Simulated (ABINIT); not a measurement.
LiGeN (P6_3mc), treated twice.

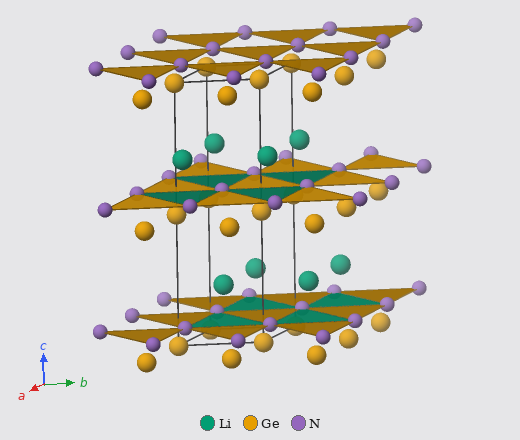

The structure (lithium teal, germanium orange, nitrogen purple). 2×2×1 cells are drawn. Some periodic images of atoms are drawn too.

The structure is hexagonal, space group P6_3mc (No. 186). The conventional cell has a = 3.012 Å, b = 3.012 Å, c = 9.419 Å, α = 90.00°, β = 90.00°, γ = 120.00°. Li has 3 N at 2.18 Å nearest. Nearest to Ge lie 3 N at 2.00 Å. N has 3 Ge at 2.00 Å and 3 Li at 2.18 Å nearest. Farther neighbours and most contacts between anions are not listed.

```
Li Ge N
1.0
     3.01241    0.00000    0.00000
    -1.50620    2.60882    0.00000
     0.00000    0.00000    9.41946
Li Ge N
2 2 2
Direct
  0.66667 0.33333 0.74339
  0.33333 0.66667 0.24339
  0.00000 0.00000 0.49802
  0.00000 0.00000 0.99802
  0.33333 0.66667 0.60322
  0.66667 0.33333 0.10322
```

The cell and positions are those that the Materials Project relaxed with its own functionals (PBE, PBE+U or r2SCAN), kept fixed.

The first (ABINIT, G0W0 on PBE, norm-conserving files, 3×3×1 mesh, 79 bands, screening to 106.1 eV, Godby-Needs plasmon pole) moved the gap on the mesh from 2.63 eV to 3.19 eV.

What gap does the second give (ABINIT, evGW on PBE, norm-conserving files, 3×3×1 mesh, 79 bands, screening to 106.1 eV, Godby-Needs plasmon pole, carried to self-consistency)?

3.38 eV, that is +0.19 eV from the first. Updating W too weakens the screening and widens the gap further.

A denser mesh or path gives a starting gap of 1.46 eV: the GW mesh misses a band edge, so its gaps are not the fundamental one.

The 3×3×1 mesh is coarse for this cell, which bears on the long-range parts of exchange and screening.

Wall times in the study that this comes from, which may hold more runs than are used here (ABINIT, PBE, LiGeN, 6 atoms, cutoff 56 Ha), on shared hosts:

| run | k-mesh | bands | screening cutoff | frequencies | hardware | runs | wall time |
| --- | --- | --- | --- | --- | --- | --- | --- |
| SCF | 6×6×2 | – | – | – | 4 MPI ranks of Arm Neoverse V1 | 1 | 72 s |
| states at fixed density | 3×3×1 | 85 | – | – | 3 MPI ranks of Arm Neoverse V1 | 1 | 26 s |
| screening | 3×3×1 | 79 | 3.9 Ha | plasmon pole | 4 MPI ranks of Arm Neoverse V1 | 1 | 16 s |
| G0W0 self-energy | 3×3×1 | 79 | 3.9 Ha | plasmon pole | 4 MPI ranks of Arm Neoverse V1 | 1 | 9.3 s |
| screening, one cycle | 3×3×1 | 79 | 3.9 Ha | plasmon pole | 4 MPI ranks of Arm Neoverse V1 | 4 | 8.3 to 13 s each |
| evGW self-energy, one cycle | 3×3×1 | 79 | 3.9 Ha | plasmon pole | 4 MPI ranks of Arm Neoverse V1 | 2 | 16 s each |

Each time is that of one step. Some steps read the files of earlier runs, which need not all be listed here.

[Paths, hosts, dates, memory and timing lines, banners, echoed tables and standing remarks are left out of the program output.]

[Logs are printed without paths, hosts, clocks, repeated set-up lines and the standing remarks that a program may print on its own settings, such as how far it seeks lower states.]

[Runs of the session that timed out or met a known fault of the program may be left out.]

[Hosts, paths, dates, database ids (printed as entryN), source tags and the programs' standing remarks are cut or masked in the printed files.]

[G0W0 gaps are taken among the corrected bands and points alone; a level outside them can change the order at an edge.]

[Where the unnamed code stands beside ABINIT at settings called matched, ABINIT's density can come from a denser mesh and the files from another edition; pairs whose starting gaps differed by over 0.03 eV were left out, so agreement reads better than it is.]
